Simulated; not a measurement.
Related calculations, starting from Si3N4 (P6_3/m).

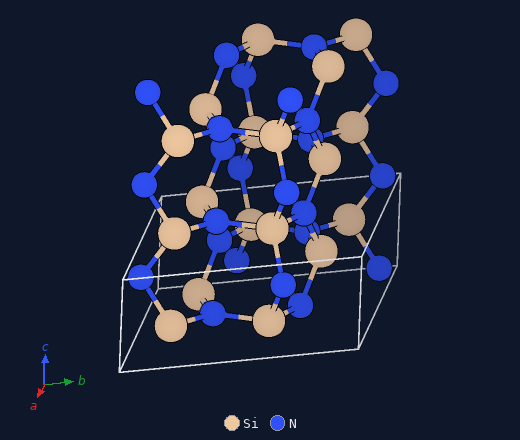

The structure (silicon light orange, nitrogen blue). 1×1×3 cells are drawn.

```
Si N
1.0
     7.60440    0.00000    0.00000
    -3.80220    6.58560    0.00000
     0.00000    0.00000    2.90630
Si N
6 8
Direct
  0.76848 0.17456 0.25000
  0.59392 0.76848 0.75000
  0.82544 0.59392 0.25000
  0.23152 0.82544 0.75000
  0.40608 0.23152 0.25000
  0.17456 0.40608 0.75000
  0.03050 0.33024 0.25000
  0.70026 0.03050 0.75000
  0.66976 0.70026 0.25000
  0.96950 0.66976 0.75000
  0.29974 0.96950 0.25000
  0.33024 0.29974 0.75000
  0.66667 0.33333 0.25000
  0.33333 0.66667 0.75000
```

The cell and positions come from the Crystallography Open Database and are kept as given unless a step says otherwise.

Gaps on one mesh (3×3×4 mesh, 607 empty bands, screening to 150 eV, PAW set soft_1 files) as the start is changed. Program: an electronic-structure code.

```
                         run  exact-exchange fraction  start gap (eV)  G0W0 gap (eV)
                         PBE                        0           4.394          6.129
PBE with 20 % exact exchange                      0.2           6.164          6.812
PBE with 40 % exact exchange                      0.4           7.976          7.410
PBE with 50 % exact exchange                      0.5           8.895          7.682
PBE with 75 % exact exchange                     0.75          11.225          8.296
```

Fit the last column against the exact-exchange fraction by a straight line and predict the withheld run, PBE with 35 % exact exchange (exact-exchange fraction = 0.35). How good is the prediction?

Least squares: the means are x = 0.37 and y = 7.266 eV; Σ(x − x̄)(y − ȳ) = 0.9475 and Σ(x − x̄)² = 0.328, so the slope is 2.889.

G0W0: 6.197 +2.8889 x eV, with an r.m.s. residual of 0.056 eV. It predicts 7.208 eV; the run gave 7.267 eV, a miss of +0.059 eV, 3 % of the range of the series. The prediction is good.

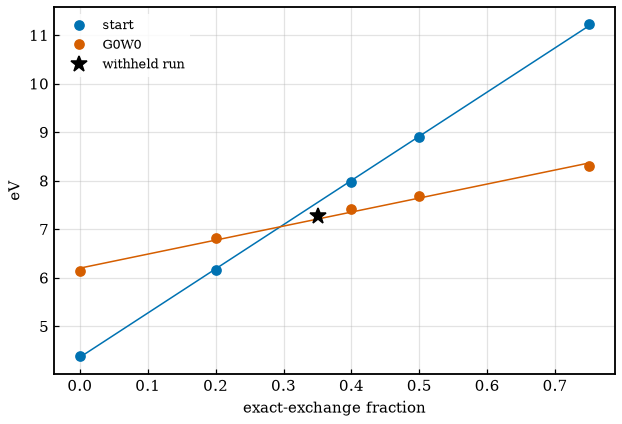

The fit and the withheld run.

The start's gap rises by 9.11 eV per unit and the G0W0 gap by 2.89 eV, 32 % of it: G0W0 removes part of the dependence on its start, not all.

Limits: not at the basis limit; coarse k mesh.

Wall times in the study that this comes from, which may hold more runs than are used here (G0W0, Si3N4, 14 atoms, k-mesh 3×3×4, cutoff 420 eV, 607 empty bands, screening cutoff 150 eV, contour deformation), all on 1 × NVIDIA H100 80GB HBM3 (shared by up to 6 runs) with 2 threads of AMD EPYC 7R13 (Zen 3), shared host:

| level | runs | wall time |
| --- | --- | --- |
| PBE | 1 | 26 s |
| PBE-type hybrid | 5 | 61 to 95 s each |

[Paths, hosts, dates, memory and timing lines, banners, echoed tables and standing remarks are left out of the program output.]

[Logs are printed without paths, hosts, clocks, repeated set-up lines and the standing remarks that a program may print on its own settings, such as how far it seeks lower states.]

[Runs of the session that timed out or met a known fault of the program may be left out.]

[Cells called generated may have been cut or substituted from an entry of the Crystallography Open Database or the Materials Project.]

[Hosts, paths, dates, database ids (printed as entryN), source tags and the programs' standing remarks are cut or masked in the printed files.]
